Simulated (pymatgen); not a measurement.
# X-ray and neutron powder patterns of FeB

FeB in the orthorhombic space group Cmcm, with a = 2.905 Å, b = 7.584 Å and c = 2.921 Å (computed by DFT). Both patterns were computed from this one structure by kinematic theory, for Cu Kα radiation (1.5418 Å) and neutrons of 1 Å (nuclear scattering alone). The axis Q = 4π sin θ/λ doesn’t depend on the wavelength, so lines of the same planes stand at the same place.

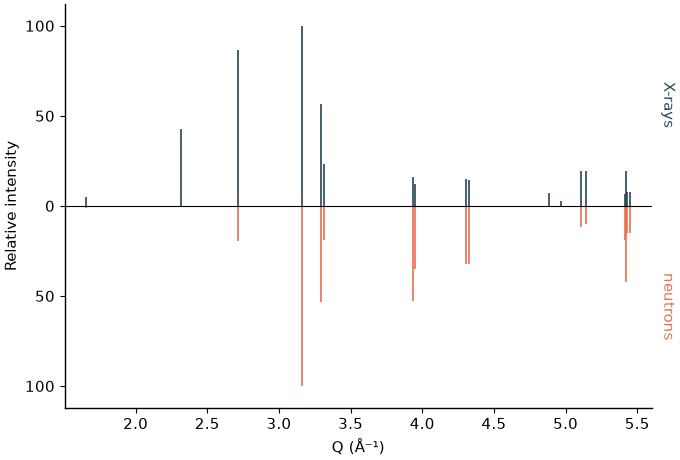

(111), at d = 1.988 Å, is the strongest line with both in the range shown. (131) goes from 16 % with X-rays to 53 % with neutrons. (021) goes from 86 % with X-rays to 19 % with neutrons. X-rays scatter from electrons, so Fe with 26 of them outweighs B with 5, and the atoms' scattering falls off towards high Q. Neutrons scatter from nuclei, without such a fall-off, and with scattering lengths that have nothing to do with the number of electrons: 9.4 fm for Fe and 5.3 fm for B. Both patterns are scaled to their strongest line in the range shown; lines under about 1 % are missing. The run says nothing on whether this crystal structure is the stable one.

Measured cost of the runs behind these results (pymatgen, FeB), all on 1 thread of Arm Neoverse V2, shared host:

| run | wall time |
| --- | --- |
| X-ray powder pattern | 1.4 s |
| neutron powder pattern | 1.3 s |
